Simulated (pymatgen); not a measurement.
# CrPbO₃ seen with X-rays and with neutrons

CrPbO₃ (space group Pm3̄m, No. 221), a = 3.917 Å (computed by DFT). Both patterns were computed from this one structure by kinematic theory, for Cu Kα₁ radiation (1.5406 Å) and neutrons of 1.1545 Å (nuclear scattering alone). The axis d doesn’t depend on the wavelength, so lines of the same planes stand at the same place.

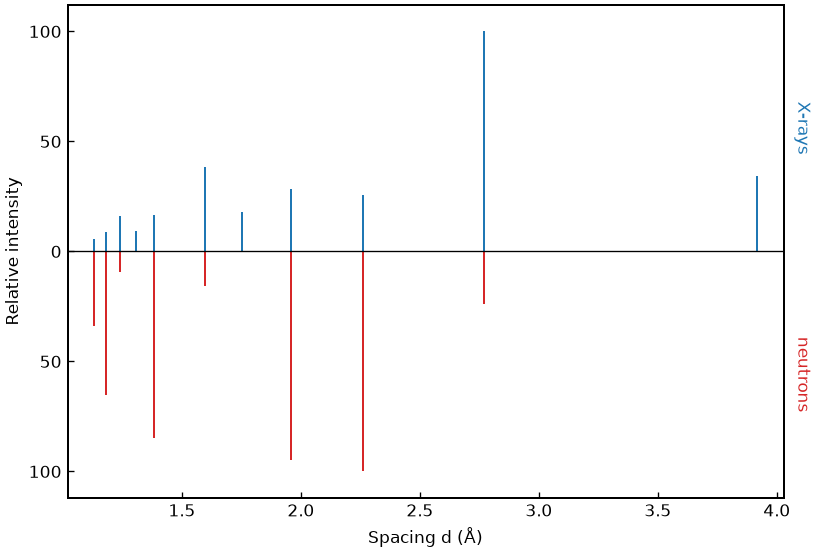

In the range that both cover, (110) (d = 2.770 Å) is the strongest line with X-rays and (111) (d = 2.261 Å) with neutrons. (111) goes from 26 % with X-rays to 100 % with neutrons. (110) goes from 100 % with X-rays to 24 % with neutrons. X-rays scatter from electrons, so Pb with 82 of them outweighs O with 8, and the atoms' scattering falls off towards small d. Neutrons scatter from nuclei, without such a fall-off, and with scattering lengths that have nothing to do with the number of electrons: 9.4 fm for Pb, 3.6 fm for Cr and 5.8 fm for O. The X-ray pattern was computed with B factors of 0.2 to 0.5 Å², the neutron pattern with B factors of 0.8 to 1.5 Å². Both patterns are scaled to their strongest line in the range shown; lines under about 1 % are missing.

What the underlying runs cost (pymatgen, CrPbO3), all on 1 thread of Intel Xeon 6975P-C (Granite Rapids), shared host:

| run | wall time |
| --- | --- |
| X-ray powder pattern | 2.5 s |
| neutron powder pattern | 2.6 s |
